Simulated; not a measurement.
# Ru_Al in Al2O3 (R-3c), charge 0

Wanted: the geometry of Ru_Al at charge 0 in Al2O3 (R-3c), and the states that it brings. We take a cell of 80 host atoms with 1 Al taken out and 1 Ru put in.

Program: an electronic-structure code. Level of theory: plane-wave PAW DFT, PBEsol; relaxation and single points of a defect supercell. Results are calculated unless marked as measured.

**1. Starting point**

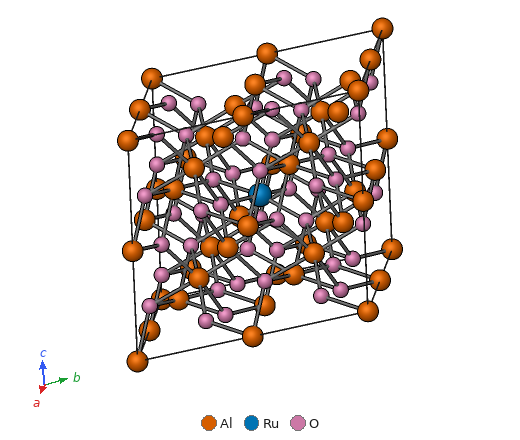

The cell as given, slightly off an axis (aluminium orange, ruthenium blue, oxygen pink). Bonds to atoms that aren't drawn are left out. Some periodic images of atoms are drawn too.

The cell holds 80 atoms: 31 Al, 1 Ru and 48 O. Its edges and angles: a = 10.278 Å, b = 10.278 Å, c = 10.278 Å, α = 55.3°, β = 55.3°, γ = 55.3°. It derives from Al2O3 (space group R-3c). Nearest the centre at fractional (0.426, 0.426, 0.426): Ru2 at 0.00 Å, O49 at 1.86 Å, O20 at 1.86 Å, O26 at 1.86 Å, O47 at 1.97 Å, O25 at 1.97 Å, O18 at 1.97 Å, Al1 at 2.66 Å.

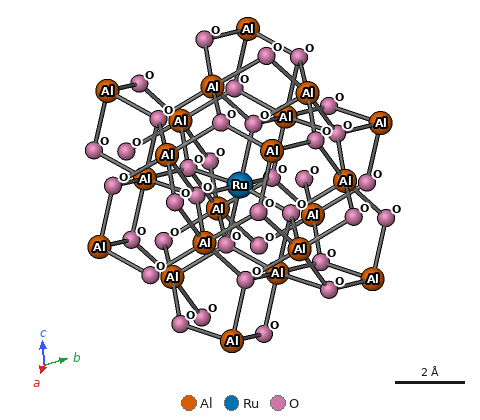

The atoms within 5 Å of the centre.

Known beforehand: the electronic dielectric constant, (3.29, 3.29, 3.26), and the static one, (9.66, 9.66, 11.75), from a response run on this crystal (DFPT, PBEsol) at that run's own cell.

The cell's shortest repeat is 9.5 Å.

The run is spin-polarised, with the moment locked to 1 μB.

**2. Relaxing the atoms, PBEsol**

Random displacements of about 0.05 Å break the site symmetry at the start, so that the relaxation can reach a distorted minimum if there is one. Forces are taken at one point at (¼, ¼, ¼). The electron count is odd, so at least one spin is unpaired; this run locks the moment at 1 μB.

The input, q0_M1.relax/input.yaml:

```yaml
crystal:
  lattice:
    - [4.77330533, 2.75586912, 8.67524507]
    - [-4.77330533, 2.75586912, 8.67524507]
    - [0.0, -5.51173823, 8.67524507]
  atoms:
    - { symbol: Al, position: [0.3239766, 0.3239766, 0.3239766] }
    - { symbol: Ru, position: [0.4260234, 0.4260234, 0.4260234], spin: 1.0 }
    - { symbol: Al, position: [0.0739766, 0.0739766, 0.0739766] }
    - { symbol: Al, position: [0.1760234, 0.1760234, 0.1760234] }
    - { symbol: O, position: [0.22208415, 0.02791585, 0.375] }
    - { symbol: O, position: [0.47208415, 0.125, 0.27791585] }
    - { symbol: O, position: [0.02791585, 0.375, 0.22208415] }
    - { symbol: O, position: [0.375, 0.22208415, 0.02791585] }
    - { symbol: O, position: [0.125, 0.27791585, 0.47208415] }
    - { symbol: O, position: [0.27791585, 0.47208415, 0.125] }
    - { symbol: Al, position: [0.3239766, 0.3239766, 0.8239766] }
    - { symbol: Al, position: [0.4260234, 0.4260234, 0.9260234] }
    - { symbol: Al, position: [0.0739766, 0.0739766, 0.5739766] }
    - { symbol: Al, position: [0.1760234, 0.1760234, 0.6760234] }
    - { symbol: O, position: [0.22208415, 0.02791585, 0.875] }
    - { symbol: O, position: [0.47208415, 0.125, 0.77791585] }
    - { symbol: O, position: [0.02791585, 0.375, 0.72208415] }
    - { symbol: O, position: [0.375, 0.22208415, 0.52791585] }
    - { symbol: O, position: [0.125, 0.27791585, 0.97208415] }
    - { symbol: O, position: [0.27791585, 0.47208415, 0.625] }
    - { symbol: Al, position: [0.3239766, 0.8239766, 0.3239766] }
    - { symbol: Al, position: [0.4260234, 0.9260234, 0.4260234] }
    - { symbol: Al, position: [0.0739766, 0.5739766, 0.0739766] }
    - { symbol: Al, position: [0.1760234, 0.6760234, 0.1760234] }
    - { symbol: O, position: [0.22208415, 0.52791585, 0.375] }
    - { symbol: O, position: [0.47208415, 0.625, 0.27791585] }
    - { symbol: O, position: [0.02791585, 0.875, 0.22208415] }
    - { symbol: O, position: [0.375, 0.72208415, 0.02791585] }
    - { symbol: O, position: [0.125, 0.77791585, 0.47208415] }
    - { symbol: O, position: [0.27791585, 0.97208415, 0.125] }
    - { symbol: Al, position: [0.3239766, 0.8239766, 0.8239766] }
    - { symbol: Al, position: [0.4260234, 0.9260234, 0.9260234] }
    - { symbol: Al, position: [0.0739766, 0.5739766, 0.5739766] }
    - { symbol: Al, position: [0.1760234, 0.6760234, 0.6760234] }
    - { symbol: O, position: [0.22208415, 0.52791585, 0.875] }
    - { symbol: O, position: [0.47208415, 0.625, 0.77791585] }
    - { symbol: O, position: [0.02791585, 0.875, 0.72208415] }
    - { symbol: O, position: [0.375, 0.72208415, 0.52791585] }
    - { symbol: O, position: [0.125, 0.77791585, 0.97208415] }
    - { symbol: O, position: [0.27791585, 0.97208415, 0.625] }
    - { symbol: Al, position: [0.8239766, 0.3239766, 0.3239766] }
    - { symbol: Al, position: [0.9260234, 0.4260234, 0.4260234] }
    - { symbol: Al, position: [0.5739766, 0.0739766, 0.0739766] }
    - { symbol: Al, position: [0.6760234, 0.1760234, 0.1760234] }
    - { symbol: O, position: [0.72208415, 0.02791585, 0.375] }
    - { symbol: O, position: [0.97208415, 0.125, 0.27791585] }
    - { symbol: O, position: [0.52791585, 0.375, 0.22208415] }
    - { symbol: O, position: [0.875, 0.22208415, 0.02791585] }
    - { symbol: O, position: [0.625, 0.27791585, 0.47208415] }
    - { symbol: O, position: [0.77791585, 0.47208415, 0.125] }
    - { symbol: Al, position: [0.8239766, 0.3239766, 0.8239766] }
    - { symbol: Al, position: [0.9260234, 0.4260234, 0.9260234] }
    - { symbol: Al, position: [0.5739766, 0.0739766, 0.5739766] }
    - { symbol: Al, position: [0.6760234, 0.1760234, 0.6760234] }
    - { symbol: O, position: [0.72208415, 0.02791585, 0.875] }
    - { symbol: O, position: [0.97208415, 0.125, 0.77791585] }
    - { symbol: O, position: [0.52791585, 0.375, 0.72208415] }
    - { symbol: O, position: [0.875, 0.22208415, 0.52791585] }
    - { symbol: O, position: [0.625, 0.27791585, 0.97208415] }
    - { symbol: O, position: [0.77791585, 0.47208415, 0.625] }
    - { symbol: Al, position: [0.8239766, 0.8239766, 0.3239766] }
    - { symbol: Al, position: [0.9260234, 0.9260234, 0.4260234] }
    - { symbol: Al, position: [0.5739766, 0.5739766, 0.0739766] }
    - { symbol: Al, position: [0.6760234, 0.6760234, 0.1760234] }
    - { symbol: O, position: [0.72208415, 0.52791585, 0.375] }
    - { symbol: O, position: [0.97208415, 0.625, 0.27791585] }
    - { symbol: O, position: [0.52791585, 0.875, 0.22208415] }
    - { symbol: O, position: [0.875, 0.72208415, 0.02791585] }
    - { symbol: O, position: [0.625, 0.77791585, 0.47208415] }
    - { symbol: O, position: [0.77791585, 0.97208415, 0.125] }
    - { symbol: Al, position: [0.8239766, 0.8239766, 0.8239766] }
    - { symbol: Al, position: [0.9260234, 0.9260234, 0.9260234] }
    - { symbol: Al, position: [0.5739766, 0.5739766, 0.5739766] }
    - { symbol: Al, position: [0.6760234, 0.6760234, 0.6760234] }
    - { symbol: O, position: [0.72208415, 0.52791585, 0.875] }
    - { symbol: O, position: [0.97208415, 0.625, 0.77791585] }
    - { symbol: O, position: [0.52791585, 0.875, 0.72208415] }
    - { symbol: O, position: [0.875, 0.72208415, 0.52791585] }
    - { symbol: O, position: [0.625, 0.77791585, 0.97208415] }
    - { symbol: O, position: [0.77791585, 0.97208415, 0.625] }
  host:
    repeats: [2, 2, 2]
    atoms:
      - { symbol: Al, position: [0.6479532, 0.6479532, 0.6479532] }
      - { symbol: Al, position: [0.8520468, 0.8520468, 0.8520468] }
      # ... 8 more atoms of the perfect host
basis:
  ecutwfc: 420
  xc_grid: 2
hamiltonian:
  xc: pbesol
  pseudopotentials: { kind: paw, paw: { folder: soft_1 }, xc_functional: pbe }
kpoints:
  mp_grid: { grid: [1, 1, 1], shift: [0.25, 0.25, 0.25] }
magnetization:
  spin_polarized: true
  initial_magnetization: 1
  spin_locking: { lock_magnetization: hard }
scf:
  occupations: { method: fixed }
  max_iter: 60
output:
  forces: true
  charged_corrections:
    epsilon: [3.29, 3.29, 3.26]
    static_epsilon: [9.66, 9.66, 11.75]
    defect_position: [0.426023, 0.426023, 0.426023]
relax:
  f_tol: 0.02
  max_steps: 80
  random_displacement: { amplitude: 0.05, seed: 9177 }
checkpoint:
  write: "../q0_M1.relax.run"
  compress: false
  write_wavefunctions: true
  write_every: 100000
```

The run is started by

```
> dft run input.yaml --threads 4 --pin off --max-ram 15073MiB --backend cpu --events-out ev --progress --plain --runs-dir out
```

Numbers of over 12 decimals in the logs are rounded to 6 here.

Log:

```text
[... repeated set-up lines and file paths are left out, and long positions are rounded to six places ...]
Engine: dft, aarch64-unknown-linux-gnu
Pseudopotentials: kind: paw
Pseudopotential: Al, paw, valence charge 3, recommended cutoff 420 eV (normal), soft_1/Al.paw
Pseudopotential: Ru, paw, valence charge 16, recommended cutoff 420 eV (normal), soft_1/Ru.paw
Pseudopotential: O, paw, valence charge 6, recommended cutoff 420 eV (normal), soft_1/O.paw
Functional definition: PBEsol
  exchange = pbesol_x
  correlation = pbesol_c
Crystal: 80 atoms, lattice volume = 684.717 Å³
Basis set: ecut = 420 eV, 13355 PW (Γ), exchange–correlation on 144×144×144 points (8 copies of the dense FFT grid, shifted against one another)
Bands: 279, of which v1, the nominal top of the filled ones, is band 199 counted from 1 (198 counted from 0)
Symmetry: 1 space group operations
k-points: 1
Non-local potential: Al, projectors of the file, l = 0: 2, l = 1: 2, l = 2: 1
Non-local potential: Ru, projectors of the file, l = 0: 3, l = 1: 2, l = 2: 2, l = 3: 1
Non-local potential: O, projectors of the file, l = 0: 2, l = 1: 2, l = 2: 1
PAW form: soft (Blöchl's): semilocal exchange-correlation on the pseudo side does not see the compensation charge
PAW frozen core: Al, regenerated for the run's functional, and the local potential with it (the file was generated under x = pbe(κ = 0.804, μ = 0.219515), c = pbe(β = 0.066725))
PAW frozen core: Ru, regenerated for the run's functional, and the local potential with it (the file was generated under x = pbe(κ = 0.804, μ = 0.219515), c = pbe(β = 0.066725))
PAW frozen core: O, regenerated for the run's functional, and the local potential with it (the file was generated under x = pbe(κ = 0.804, μ = 0.219515), c = pbe(β = 0.066725))
PAW one-centre angular grid: Al, 110 points (default); XC on 64 Gauss nodes
PAW one-centre angular grid: Ru, 590 points (default); XC on 64 Gauss nodes
PAW one-centre angular grid: O, 110 points (default); XC on 64 Gauss nodes
Initial density: superposition of atomic densities (chi_scale 0.1, normalization cell, long waves kept (reshape's long-wave potential 0.28 eV rms))
Starting moments: Σ|m| = 1 μB on 1 of 80 sites
Initial wavefunctions: pseudopotential atomic-orbital guess
Functional: x = pbesol(κ = 0.804, μ = 0.123457), c = pbesol(β = 0.046)
SCF iter   1: F=—  HF=-49138.322311 eV  |F-HF|=—  |Δ(HF+E_count)|=         —  Δρ=5.92e-2 (↑5.86e-2 ↓5.92e-2)  dr2=8.97e1  dr2_m=2.85e-1  M=1.000 μB ∫|m|=1.044 μB  β_m=0.30  ethr=3.10e-3  ⟨swp⟩=5.0  Hψ=1686  notcnv=0  defer=155
preconditioner: auto → Resta (q_TF=auto, 2.491 Å⁻¹)  ε∞=3.4  [insulator: Δε(μ)=0.131 eV  Ē_g=18.051 eV  n_scr=174 (ndim 8)  ℏωp=28.0 eV  f_vac=0.000  ε∞_Penn≈3.4]
spin=Collinear: Resta preconditioning applied to the charge; magnetization (m = ρ↑ − ρ↓) channel mixes plain (no charge-response kernel on spin).
SCF iter   2: F=—  HF=-49119.358185 eV  |F-HF|=—  |Δ(HF+E_count)|=    1.90e1  Δρ=3.02e-2 (↑2.96e-2 ↓3.02e-2)  dr2=2.37e1  dr2_m=1.52e-1  M=1.000 μB ∫|m|=1.044 μB  β_m=0.44  ethr=3.10e-3  ⟨swp⟩=2.0  Hψ=928  notcnv=0  defer=154
SCF iter   3: F=—  HF=-49113.099550 eV  |F-HF|=—  |Δ(HF+E_count)|=    6.26e0  Δρ=1.24e-2 (↑1.23e-2 ↓1.24e-2)  dr2=2.03e0  dr2_m=2.53e-2  M=1.000 μB ∫|m|=1.048 μB  β_m=0.68  ethr=3.10e-3  ⟨swp⟩=2.0  Hψ=867  notcnv=0  defer=154
SCF iter   4: F=—  HF=-49112.758389 eV  |F-HF|=—  |Δ(HF+E_count)|=   3.41e-1  Δρ=2.54e-3 (↑1.84e-3 ↓2.54e-3)  dr2=9.90e-2  dr2_m=4.50e-3  M=1.000 μB ∫|m|=1.053 μB  β_m=0.61  ethr=5.10e-4  ⟨swp⟩=2.0  Hψ=975  notcnv=0  defer=155
SCF iter   5: F=—  HF=-49112.747505 eV  |F-HF|=—  |Δ(HF+E_count)|=   1.09e-2  Δρ=6.29e-4 (↑5.78e-4 ↓6.29e-4)  dr2=5.99e-3  dr2_m=1.05e-4  M=1.000 μB ∫|m|=1.054 μB  β_m=0.70  ethr=2.49e-5  ⟨swp⟩=3.0  Hψ=809  notcnv=0  defer=157
SCF iter   6: F=—  HF=-49112.751186 eV  |F-HF|=—  |Δ(HF+E_count)|=   3.68e-3  Δρ=4.42e-4 (↑2.77e-4 ↓4.42e-4)  dr2=1.84e-3  dr2_m=1.88e-4  M=1.000 μB ∫|m|=1.054 μB  β_m=0.71  ethr=1.51e-6  ⟨swp⟩=2.0  Hψ=857  notcnv=0  defer=157
SCF iter   7: F=—  HF=-49112.751577 eV  |F-HF|=—  |Δ(HF+E_count)|=   3.91e-4  Δρ=1.11e-4 (↑8.26e-5 ↓1.11e-4)  dr2=1.71e-4  dr2_m=1.02e-5  M=1.000 μB ∫|m|=1.054 μB  β_m=0.74  ethr=4.62e-7  ⟨swp⟩=2.0  Hψ=797  notcnv=0  defer=157
SCF iter   8: F=—  HF=-49112.751624 eV  |F-HF|=—  |Δ(HF+E_count)|=   4.67e-5  Δρ=4.48e-5 (↑2.62e-5 ↓4.48e-5)  dr2=1.89e-5  dr2_m=2.47e-6  M=1.000 μB ∫|m|=1.054 μB  β_m=0.86  ethr=4.31e-8  ⟨swp⟩=2.0  Hψ=802  notcnv=0  defer=157
SCF iter   9: F=—  HF=-49112.751629 eV  |F-HF|=—  |Δ(HF+E_count)|=   5.62e-6  Δρ=3.01e-5 (↑2.19e-5 ↓3.01e-5)  dr2=1.08e-5  dr2_m=6.63e-7  M=1.000 μB ∫|m|=1.054 μB  β_m=0.71  ethr=2.52e-9  ⟨swp⟩=3.5  Hψ=1363  notcnv=0
SCF iter  10: F=-49112.751627 eV  HF=-49112.751627 eV  |F-HF|=1.92e-9  |Δ(HF+E_count)|=   2.20e-6  Δρ=4.46e-6 (↑2.83e-6 ↓4.46e-6)  dr2=1.29e-7  dr2_m=2.63e-8  M=1.000 μB ∫|m|=1.054 μB  ethr=2.52e-9  ⟨swp⟩=3.0  Hψ=1359  notcnv=0
SCF 1 converged in 10 iterations: F = -49112.751627 eV  dr2 = 1.29e-7
  greatest PAW one-centre occupation: 1.000 electrons in one spin orbital (limit 2), on the Ru atom at site 1 (counted from 0), in its partial waves of l = 0
relax step   1: F+E_penalty+E_count = -49112.75162704 eV  Δ(F+E_penalty+E_count) = +0.000e0 eV  max|allowed force component| = 3.566e0 eV/Å  Δτ_max = 0.0000 Å  (10 SCF iters, dr2 threshold 1.00e-5 eV, accepted)
[... the SCF cycles and remarks between the steps are left out from here to the last step ...]
relax step   2: F+E_penalty+E_count = -49114.86434701 eV  Δ(F+E_penalty+E_count) = -2.113e0 eV  max|allowed force component| = 1.226e0 eV/Å  Δτ_max = 0.0994 Å  (7 SCF iters, dr2 threshold 1.00e-4 eV, accepted)
relax step   3: F+E_penalty+E_count = -49115.75159613 eV  Δ(F+E_penalty+E_count) = -8.872e-1 eV  max|allowed force component| = 3.421e-1 eV/Å  Δτ_max = 0.0719 Å  (7 SCF iters, dr2 threshold 9.39e-5 eV, accepted)
relax step   4: F+E_penalty+E_count = -49115.75956859 eV  Δ(F+E_penalty+E_count) = -7.972e-3 eV  max|allowed force component| = 5.368e-2 eV/Å  Δτ_max = 0.0082 Å  (6 SCF iters, dr2 threshold 9.12e-6 eV, accepted)
SCF iter   1: F=—  HF=-49115.759271 eV  |F-HF|=—  |Δ(HF+E_count)|=         —  Δρ=8.44e-5 (↑5.95e-5 ↓8.44e-5)  dr2=6.87e-5  dr2_m=8.22e-6  M=1.000 μB ∫|m|=1.067 μB  β_m=0.30  ethr=1.91e-7  ⟨swp⟩=4.0  Hψ=1085  notcnv=0  defer=157
SCF iter   2: F=—  HF=-49115.759751 eV  |F-HF|=—  |Δ(HF+E_count)|=   4.80e-4  Δρ=5.97e-5 (↑4.09e-5 ↓5.97e-5)  dr2=3.31e-5  dr2_m=4.52e-6  M=1.000 μB ∫|m|=1.067 μB  β_m=0.63  ethr=1.73e-8  ⟨swp⟩=1.0  Hψ=574  notcnv=0  defer=153
SCF iter   3: F=—  HF=-49115.759744 eV  |F-HF|=—  |Δ(HF+E_count)|=   6.82e-6  Δρ=1.86e-5 (↑9.16e-6 ↓1.86e-5)  dr2=2.09e-6  dr2_m=5.31e-7  M=1.000 μB ∫|m|=1.067 μB  β_m=0.63  ethr=8.35e-9  ⟨swp⟩=2.0  Hψ=802  notcnv=0  defer=153
SCF iter   4: F=—  HF=-49115.759744 eV  |F-HF|=—  |Δ(HF+E_count)|=   1.43e-7  Δρ=8.58e-6 (↑3.40e-6 ↓8.58e-6)  dr2=2.95e-7  dr2_m=1.34e-7  M=1.000 μB ∫|m|=1.067 μB  β_m=0.81  ethr=5.26e-10  ⟨swp⟩=2.0  Hψ=801  notcnv=0  defer=153
SCF iter   5: F=—  HF=-49115.759744 eV  |F-HF|=—  |Δ(HF+E_count)|=   5.75e-8  Δρ=2.93e-6 (↑2.28e-6 ↓2.93e-6)  dr2=1.32e-7  dr2_m=6.20e-9  M=1.000 μB ∫|m|=1.067 μB  β_m=0.78  ethr=2.52e-11  ⟨swp⟩=4.0  Hψ=1588  notcnv=0
SCF iter   6: F=-49115.759744 eV  HF=-49115.759744 eV  |F-HF|=1.66e-8  |Δ(HF+E_count)|=   2.15e-8  Δρ=1.06e-6 (↑9.69e-7 ↓1.06e-6)  dr2=2.11e-8  dr2_m=4.18e-10  M=1.000 μB ∫|m|=1.067 μB  ethr=2.52e-11  ⟨swp⟩=4.0  Hψ=1365  notcnv=0
SCF 5 converged in 6 iterations: F = -49115.759744 eV  dr2 = 2.11e-8
relax step   5: F+E_penalty+E_count = -49115.75974381 eV  Δ(F+E_penalty+E_count) = -1.752e-4 eV  max|allowed force component| = 5.872e-3 eV/Å  Δτ_max = 0.0012 Å  (6 SCF iters, accepted)
NSCF: frozen V_eff on 1 k-points
the band table was solved once a step of the walk had ended and its energy, with any forces and stress, was formed, with the checks that follow a solve (2878 applications of the Hamiltonian). They found nothing against the state; [...]
SCF converged after 6 iterations
Stability checked in part: among states of this total moment the steps that led to this state did not find it unstable. No probe was made; neither looks for a lower state of another moment (fixed_total_moment; see scf.lower_state_search)
Magnetization: 1.0000 μB (199.0000 up, 198.0000 down)
Absolute magnetization: 1.0708 μB (∫|ρ↑−ρ↓|, with the PAW one-centre terms)
Spin contamination: 0.0017 ħ² per cell (⟨S²⟩ above its minimum at these occupations)
Per-site moments (μB) at R_I (Å): [(0.000304929, 0.760812), (0.581243, 0.826188), (9.056734602334515e-5, 0.767312), [... 77 left out ...]
Free energy (F): -49115.759744 eV
Harris-Foulkes:  -49115.759744 eV  (|F-HF|=1.66e-8)
Internal energy: -49115.759744 eV  (E = F + TS)
E sigma→0 (E₀):  -49115.759744 eV
Fermi energy:    10.344775 (↑ 10.055011, ↓ 10.344775) eV
--- Per-component energies (eV) ---
  E_band       = 277.804894
  E_kinetic    = 9532.582150
  E_local      = -18262.357159  (includes V_loc(G=0)·N_el)
  E_nonlocal   = 3238.032463
  E_hartree    = 6939.369148
  E_xc         = -4809.980140
  E_vxc        = -5597.242606  (∫ρ·V_xc dr)
  E_paw        = -25164.719974  (= ΣΔE_a)
  E_vpaw       = -2511.985138  (= ΣTr[D̂ρ^β])
  E_aug_tail   = 0.038906  (compensation charges beyond the density's cutoff)
  E_ewald      = -20591.265564
  E_core_change = 2.540427  (= ΣΔE_core)
  E_smearing   = -0.000000  (= −TS)
  E_closure    = 0.000000  (closes the sum)
  Σ components = -49115.759744   (vs F -49115.759744, Δ=0.00e0)
--- Forces (eV/Å), atoms counted from 1 ---
  atom   1  Al    -0.00101778    -0.00052671    -0.00118738
  atom   2  Ru     0.00293454    -0.00023227    -0.00219055
  [... 15 atoms left out ...]
  atom  18  O     -0.00174745    -0.00014504     0.00013195
  [... 1 atom left out ...]
  atom  20  O     -0.00169037     0.00260088     0.00082072
  [... 4 atoms left out ...]
  atom  25  O      0.00163663     0.00110273     0.00036430
  atom  26  O     -0.00097072     0.00065967     0.00180846
  [... 20 atoms left out ...]
  atom  47  O     -0.00224168    -0.00137929     0.00145078
  [... 1 atom left out ...]
  atom  49  O      0.00007460     0.00030067     0.00036832
  [... 3 atoms left out ...]
  atom  53  Al     0.00178400    -0.00062270    -0.00185143
  [... 9 atoms left out ...]
  atom  63  Al    -0.00083092    -0.00120964    -0.00119996
  [... 17 atoms left out ...]
  max |Σ_I F_I| component: 4.25e-5 eV/Å
--- Band table (eV) ---
  k-point 0 ↑: bands = ["-62.6643", "-33.3254", "-32.5148", "-32.5110", [... 271 left out ...] "20.8090", "20.8153", "20.9590", "20.9658"]
  k-point 0 ↓: bands = ["-62.0881", "-32.3485", "-32.1003", "-32.0988", [... 271 left out ...] "20.8147", "20.8267", "20.9628", "20.9704"]
--- Relaxed structure (5 steps of the walk, 5 accepted, 0 SCFs on fresh bases) ---
  F+E_penalty+E_count = -49115.75974381 eV   max|allowed force component| = 5.872e-3 eV/Å
  atoms:
    - { symbol: Al, position: [0.322611, 0.321016, 0.322031] }
    - { symbol: Ru, position: [0.424922, 0.423377, 0.424388] }
    [... 15 atoms left out ...]
    - { symbol: O, position: [0.375647, 0.211106, 0.530815] }
    [... 1 atom left out ...]
    - { symbol: O, position: [0.268245, 0.472819, 0.638723] }
    [... 4 atoms left out ...]
    - { symbol: O, position: [0.212660, 0.529805, 0.375092] }
    - { symbol: O, position: [0.474415, 0.637656, 0.267705] }
    [... 20 atoms left out ...]
    - { symbol: O, position: [0.531396, 0.374047, 0.212115] }
    [... 1 atom left out ...]
    - { symbol: O, position: [0.639240, 0.266672, 0.473882] }
    [... 3 atoms left out ...]
    - { symbol: Al, position: [0.576856, 0.071453, 0.575134] }
    [... 9 atoms left out ...]
    - { symbol: Al, position: [0.575719, 0.575267, 0.072446] }
    [... 17 atoms left out ...]
```

Wall time 81 s (4 threads of Arm Neoverse V2, shared host); peak memory 2.4 GiB; 5.3 min of CPU time.

(Part 1 of 2 ends here.)

[Logs are printed without paths, hosts, clocks, repeated set-up lines and the standing remarks that a program may print on its own settings, such as how far it seeks lower states.]

[Hosts, paths, dates, database ids (printed as entryN), source tags and the programs' standing remarks are cut or masked in the printed files.]

[A defect's name tells the site on which it was built; relaxed atoms can leave that site.]

[For some hosts the program warned that the k-mesh of the response run may be too coarse for force constants and the static dielectric constant; such warnings are not shown here.]
